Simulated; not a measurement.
# The refractive index n and extinction coefficient k of LiF

Griceite (LiF), space group Fm3̄m (No. 225), a = 4.028 Å. The run used LDA, for independent particles, on a mesh of 14 × 14 × 14 k-points with the bands interpolated in between, with Gaussian lines of 0.17 eV full width. The curves follow from the dielectric function.

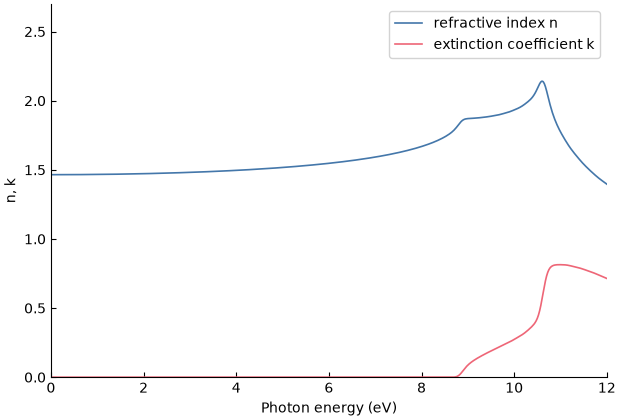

Far below the gap n is 1.46, and at 3 eV it has grown to 1.48. The smallest vertical gap is 8.84 eV. n is largest at 10.6 eV, with 2.14. k, which sets how fast the wave dies away, is largest at 11.0 eV (0.81). Past its maximum n falls steeply while k is large: the anomalous dispersion of a strong absorption band.

Excitons, which would raise the index near the gap, are left out. Local fields are left out too. LDA as a rule gives too small a gap, and with it too large a refractive index.

Values given without a source come from calculations.

The run (SCF, optical response and bands, LDA, LiF, 2 atoms, k-mesh 10×10×10, cutoff 420 eV, dense mesh 14×14×14) took 2.1 s on 4 threads of Intel Xeon Platinum 8375C at 2.90GHz (Ice Lake), shared host.
